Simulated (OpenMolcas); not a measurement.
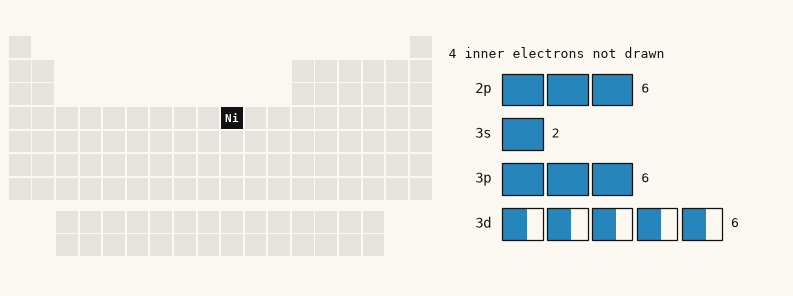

Left, the place of nickel in the periodic table; right, the outer shells of the leading configuration of the lowest level: a box for each of the 2l + 1 orbitals, shaded by the share of the shell that is filled, with the electron count at the right.

# Run report: Ni⁴⁺, multiconfigurational calculation (part 1 of 2)

System: Ni⁴⁺, among 6 point charges of −2 e at 1.88 Å, tetragonal octahedron (D4h), axial distortion 1.04, whose field is part of the energies.
Method: state-averaged CASSCF, active space 6 electrons in the shell 3d, basis ANO-RCC-VTZP, DKH2 scalar Hamiltonian, spin-orbit coupling by RASSI with atomic mean-field integrals (OpenMolcas).

### Input
```
&GATEWAY
Coord
1

Ni 0.0 0.0 0.0
Basis=ANO-RCC-VTZP
Group=XYZ
NoMove
AngMom=0.0 0.0 0.0
AMFI
XField
3 Angstrom 0
1.880000 0.000000 0.000000 -2.000000
0.000000 1.880000 0.000000 -2.000000
0.000000 0.000000 1.955200 -2.000000
&SEWARD
&RASSCF
FileOrb=start.orb
Symmetry=1
Spin=5
nActEl=6 0 0
Inactive=3 6
Ras2=5 0
CIRoot=5 5 1
SDav=5
CIMx=300
Iter=120 100
PrWF=0.3
OrbListing=Nothing
MaxOrb=0
>>> COPY $Project.JobIph JOB001
&RASSCF
FileOrb=start.orb
Symmetry=1
Spin=3
nActEl=6 0 0
Inactive=3 6
Ras2=5 0
CIRoot=45 45 1
SDav=45
CIMx=300
Iter=120 100
PrWF=0.3
OrbListing=Nothing
MaxOrb=0
>>> COPY $Project.JobIph JOB002
&RASSCF
FileOrb=start.orb
Symmetry=1
Spin=1
nActEl=6 0 0
Inactive=3 6
Ras2=5 0
CIRoot=50 50 1
SDav=50
CIMx=300
Iter=120 100
PrWF=0.3
OrbListing=Nothing
MaxOrb=0
>>> COPY $Project.JobIph JOB003
&RASSI
NrOfJobIphs=3 5 45 50
1 2 3 4 5
1 2 3 4 5 6 7 8 9 10 11 12 13 14 15 16 17 18 19 20 21 22 23 24 25 26 27
28 29 30 31 32 33 34 35 36 37 38 39 40 41 42 43 44 45
1 2 3 4 5 6 7 8 9 10 11 12 13 14 15 16 17 18 19 20 21 22 23 24 25 26 27
28 29 30 31 32 33 34 35 36 37 38 39 40 41 42 43 44 45 46 47 48 49 50
IphNames
JOB001
JOB002
JOB003
EJob
SpinOrbit
DIPRint=1.0
SOCoupling=1000.0
Subsets=2
Property=9
'ANGMOM' 1 'ANGMOM' 2 'ANGMOM' 3 'MLTPL  1' 1 'MLTPL  1' 2 'MLTPL  1' 3
'AMFI' 1 'AMFI' 2 'AMFI' 3
SOProperty=3
'ANGMOM' 1 'ANGMOM' 2 'ANGMOM' 3
```

The file start.orb holds starting orbitals from an earlier step. A driver script formed the levels outside the program, from RASSI's spin-orbit matrix and the active-space energies, averaged over the components of each term or state.

Launched with:
```bash
OMP_NUM_THREADS=1 MOLCAS_MEM=1689 MOLCAS_PROJECT=a pymolcas a.inp > a.log  # once for each step of the input, in one work folder
```

### Output (extracts)
```
--- SEWARD ---
Basis set label: NI.ANO-RCC...6S5P3D2F1G.

      Electronic valence basis set:
      ------------------
      Associated Effective Charge  28.000000 au
      Associated Actual Charge     28.000000 au
      Nuclear Model: Point charge

      Shell  nPrim  nBasis  Cartesian Spherical Contaminant
         s      21       6        X
         p      15       5        X
         d      10       3                 X
         f       6       2                 X
         g       4       1                 X
                  Relativistic Douglas-Kroll-Hess integrals:
                    - DKH order of Hamiltonian: 2
                    - DKH order of Properties : 0
                  Atomic mean-field integrals
--- RASSCF ---
Wave function specifications:
      -----------------------------

      Number of closed shell electrons          18
      Number of electrons in active shells       6
      Max number of holes in RAS1 space          0
      Max nr of electrons in RAS3 space          0
      Number of inactive orbitals                9
      Number of active orbitals                  5
      Number of secondary orbitals              45
      Spin quantum number                      2.0
      State symmetry                             1
Orbital specifications:
      -----------------------

      Symmetry species                           1   2
                                                ag  au
      Frozen orbitals                            0   0
      Inactive orbitals                          3   6
      Active orbitals                            5   0
      RAS1 orbitals                              0   0
      RAS2 orbitals                              5   0
      RAS3 orbitals                              0   0
      Secondary orbitals                        22  23
      Deleted orbitals                           0   0
      Number of basis functions                 30  29
      Number of CSFs                             5
      Number of root(s) required                 5
      Iter CI   SX   CI       RASSCF       Energy    max ROT     max BLB   max BLB  Level Ln srch  Step   QN
          iter iter root      energy       change     param      element    value   shift minimum  type update
 Nr of preliminary CI iterations:   1
      Total energies have been shifted. Add                -1000.00 au
        1   1    9    0  -527.45432241    0.00E+00   2.13E-01*   8  16 1  8.88E-01*  0.00   0.00    SX    NO
        2   1   10    0  -528.30654317   -8.52E-01*  4.92E-02    6  12 2  4.12E-01*  0.00   0.00    SX    NO
        3   1    9    0  -528.38374659   -7.72E-02* -3.07E-02    5  11 2 -1.46E-01*  0.00   0.00    SX    NO
        4   1    9    0  -528.39569040   -1.19E-02* -1.82E-02    6  12 2  9.37E-02*  0.00   0.00    SX    NO
        5   1    9    0  -528.39944844   -3.76E-03*  6.78E-03    5  11 2 -5.32E-02*  0.00   0.63    QN   YES
        6   1    7    0  -528.40147957   -2.03E-03* -3.11E-04    5  11 2 -1.65E-03*  0.00   1.04    QN   YES
        7   1    5    0  -528.40148231   -2.74E-06*  3.07E-05    6  12 2  4.20E-05   0.00   1.00    QN   YES
        8   1    4    0  -528.40148231   -1.50E-09   1.41E-05    6  10 1  1.22E-05   0.00   0.83    QN   YES
      Convergence after  8 iterations
        9   1    4    0  -528.40148231   -2.06E-10   1.41E-05    6  10 1 -1.80E-06   0.00   0.83    QN   YES
      Natural orbitals and occupation numbers for root  1
      sym 1:   1.000000   1.000000   2.000000   1.000000   1.000000
      Natural orbitals and occupation numbers for root  2
      sym 1:   1.000000   2.000000   1.000000   1.000000   1.000000
      Natural orbitals and occupation numbers for root  3
      sym 1:   2.000000   1.000000   1.000000   1.000000   1.000000
::    RASSCF root number  1 Total energy:  -1528.40652530
::    RASSCF root number  2 Total energy:  -1528.40652530
::    RASSCF root number  3 Total energy:  -1528.40334187
::    RASSCF root number  4 Total energy:  -1528.39820317
::    RASSCF root number  5 Total energy:  -1528.39281591
--- RASSCF ---
Wave function specifications:
      -----------------------------

      Number of closed shell electrons          18
      Number of electrons in active shells       6
      Max number of holes in RAS1 space          0
      Max nr of electrons in RAS3 space          0
      Number of inactive orbitals                9
      Number of active orbitals                  5
      Number of secondary orbitals              45
      Spin quantum number                      1.0
      State symmetry                             1
Orbital specifications:
      -----------------------

      Symmetry species                           1   2
                                                ag  au
      Frozen orbitals                            0   0
      Inactive orbitals                          3   6
      Active orbitals                            5   0
      RAS1 orbitals                              0   0
      RAS2 orbitals                              5   0
      RAS3 orbitals                              0   0
      Secondary orbitals                        22  23
      Deleted orbitals                           0   0
      Number of basis functions                 30  29
      Number of CSFs                            45
      Number of root(s) required                45
      Iter CI   SX   CI       RASSCF       Energy    max ROT     max BLB   max BLB  Level Ln srch  Step   QN
          iter iter root      energy       change     param      element    value   shift minimum  type update
 Nr of preliminary CI iterations:   1
      Total energies have been shifted. Add                -1000.00 au
        1   1    8    0  -528.19756406    0.00E+00  -7.15E-03    8  16 1 -2.07E-02*  0.00   0.00    SX    NO
        2   1    8    0  -528.19809705   -5.33E-04* -2.20E-03    4  12 2 -1.51E-02*  0.00   0.00    SX    NO
        3   1    8    0  -528.19817325   -7.62E-05*  1.42E-03    4  12 2  7.05E-03*  0.00   0.00    SX    NO
        4   1    8    0  -528.19819863   -2.54E-05* -8.21E-04    4  12 2 -4.52E-03*  0.00   0.00    SX    NO
        5   1    8    0  -528.19820771   -9.08E-06* -3.09E-04    4  12 2  2.66E-03*  0.00   0.63    QN   YES
        6   1    4    0  -528.19821277   -5.07E-06* -7.08E-07    8  21 1  3.75E-06   0.00   1.00    QN   YES
        7   1    3    0  -528.19821277   -2.27E-11   2.05E-07    3  11 1  7.33E-07   0.00   1.10    QN   YES
      Convergence after  7 iterations
        8   1    3    0  -528.19821277   -2.05E-12   2.05E-07    6  10 1 -6.00E-08   0.00   1.10    QN   YES
      Natural orbitals and occupation numbers for root  1
      sym 1:   1.543949   0.488037   1.653650   1.037145   1.277220
      Natural orbitals and occupation numbers for root  2
      sym 1:   1.543949   0.488037   1.277220   1.653650   1.037145
      Natural orbitals and occupation numbers for root  3
      sym 1:   1.596856   1.283014   0.517324   1.596856   1.005951
::    RASSCF root number  1 Total energy:  -1528.27600350
::    RASSCF root number  2 Total energy:  -1528.27600350
::    RASSCF root number  3 Total energy:  -1528.27484672
::    RASSCF root number  4 Total energy:  -1528.27227448
::    RASSCF root number  5 Total energy:  -1528.27227448
::    RASSCF root number  6 Total energy:  -1528.27218432
::    RASSCF root number  7 Total energy:  -1528.26766557
::    RASSCF root number  8 Total energy:  -1528.26700631
::    RASSCF root number  9 Total energy:  -1528.26700631
::    RASSCF root number 10 Total energy:  -1528.26587092
::    RASSCF root number 11 Total energy:  -1528.26544908
::    RASSCF root number 12 Total energy:  -1528.25564559
::    RASSCF root number 13 Total energy:  -1528.25564559
::    RASSCF root number 14 Total energy:  -1528.25443771
::    RASSCF root number 15 Total energy:  -1528.24937569
::    RASSCF root number 16 Total energy:  -1528.24850998
::    RASSCF root number 17 Total energy:  -1528.24850998
::    RASSCF root number 18 Total energy:  -1528.24661107
::    RASSCF root number 19 Total energy:  -1528.24633501
::    RASSCF root number 20 Total energy:  -1528.24633501
::    RASSCF root number 21 Total energy:  -1528.24578895
::    RASSCF root number 22 Total energy:  -1528.23832945
::    RASSCF root number 23 Total energy:  -1528.23822414
::    RASSCF root number 24 Total energy:  -1528.23822414
::    RASSCF root number 25 Total energy:  -1528.23349033
::    RASSCF root number 26 Total energy:  -1528.23279280
::    RASSCF root number 27 Total energy:  -1528.22933703
::    RASSCF root number 28 Total energy:  -1528.22921778
::    RASSCF root number 29 Total energy:  -1528.22921778
::    RASSCF root number 30 Total energy:  -1528.22860730
--- RASSCF ---
Wave function specifications:
      -----------------------------

      Number of closed shell electrons          18
      Number of electrons in active shells       6
      Max number of holes in RAS1 space          0
      Max nr of electrons in RAS3 space          0
      Number of inactive orbitals                9
      Number of active orbitals                  5
      Number of secondary orbitals              45
      Spin quantum number                      0.0
      State symmetry                             1
Orbital specifications:
      -----------------------

      Symmetry species                           1   2
                                                ag  au
      Frozen orbitals                            0   0
      Inactive orbitals                          3   6
      Active orbitals                            5   0
      RAS1 orbitals                              0   0
      RAS2 orbitals                              5   0
      RAS3 orbitals                              0   0
      Secondary orbitals                        22  23
      Deleted orbitals                           0   0
      Number of basis functions                 30  29
      Number of CSFs                            50
      Number of root(s) required                50
      Iter CI   SX   CI       RASSCF       Energy    max ROT     max BLB   max BLB  Level Ln srch  Step   QN
          iter iter root      energy       change     param      element    value   shift minimum  type update
 Nr of preliminary CI iterations:   1
      Total energies have been shifted. Add                -1000.00 au
        1   1    7    0  -528.09690352    0.00E+00   3.33E-03    7  15 1 -8.45E-03*  0.00   0.00    SX    NO
        2   1    8    0  -528.09703813   -1.35E-04* -1.01E-03    4  12 2 -7.58E-03*  0.00   0.00    SX    NO
        3   1    8    0  -528.09705711   -1.90E-05* -6.47E-04    4  12 2  3.55E-03*  0.00   0.00    SX    NO
        4   1    7    0  -528.09706354   -6.43E-06*  3.78E-04    4  12 2 -2.29E-03*  0.00   0.00    SX    NO
        5   1    7    0  -528.09706586   -2.32E-06* -1.43E-04    4  12 2  1.36E-03*  0.00   0.62    QN   YES
        6   1    3    0  -528.09706718   -1.32E-06* -2.16E-07    3  11 1  1.57E-06   0.00   1.00    QN   YES
        7   1    2    0  -528.09706718   -5.68E-12   3.82E-08    4  12 2 -3.39E-07   0.00   1.06    QN   YES
      Convergence after  7 iterations
        8   1    2    0  -528.09706718    2.73E-12   3.82E-08    4  15 2 -8.29E-08   0.00   1.06    QN   YES
      Natural orbitals and occupation numbers for root  1
      sym 1:   0.277481   1.811323   1.824627   1.824627   0.261941
      Natural orbitals and occupation numbers for root  2
      sym 1:   0.319560   1.810046   1.082204   1.838210   0.949980
      Natural orbitals and occupation numbers for root  3
      sym 1:   0.949980   1.810046   1.838210   1.082204   0.319560
::    RASSCF root number  1 Total energy:  -1528.21597190
::    RASSCF root number  2 Total energy:  -1528.21144456
::    RASSCF root number  3 Total energy:  -1528.21144456
::    RASSCF root number  4 Total energy:  -1528.21101206
::    RASSCF root number  5 Total energy:  -1528.20691318
::    RASSCF root number  6 Total energy:  -1528.20691318
::    RASSCF root number  7 Total energy:  -1528.20591125
::    RASSCF root number  8 Total energy:  -1528.20188063
::    RASSCF root number  9 Total energy:  -1528.20047691
::    RASSCF root number 10 Total energy:  -1528.19879291
::    RASSCF root number 11 Total energy:  -1528.19762436
::    RASSCF root number 12 Total energy:  -1528.19688722
::    RASSCF root number 13 Total energy:  -1528.19688722
::    RASSCF root number 14 Total energy:  -1528.19562844
::    RASSCF root number 15 Total energy:  -1528.19323821
::    RASSCF root number 16 Total energy:  -1528.19323821
::    RASSCF root number 17 Total energy:  -1528.19160058
::    RASSCF root number 18 Total energy:  -1528.19011168
::    RASSCF root number 19 Total energy:  -1528.18976170
::    RASSCF root number 20 Total energy:  -1528.18399126
::    RASSCF root number 21 Total energy:  -1528.18364994
::    RASSCF root number 22 Total energy:  -1528.18364994
::    RASSCF root number 23 Total energy:  -1528.15555130
::    RASSCF root number 24 Total energy:  -1528.14598008
::    RASSCF root number 25 Total energy:  -1528.14283417
::    RASSCF root number 26 Total energy:  -1528.14283417
::    RASSCF root number 27 Total energy:  -1528.13548713
::    RASSCF root number 28 Total energy:  -1528.13277691
::    RASSCF root number 29 Total energy:  -1528.10110597
::    RASSCF root number 30 Total energy:  -1528.10110597
```

(Continued in part 2.) Outcome of the run: converged.

Timing: the OpenMolcas run behind this needed 21 s on one thread of Arm Neoverse V2. The host was shared, so the time is rough.
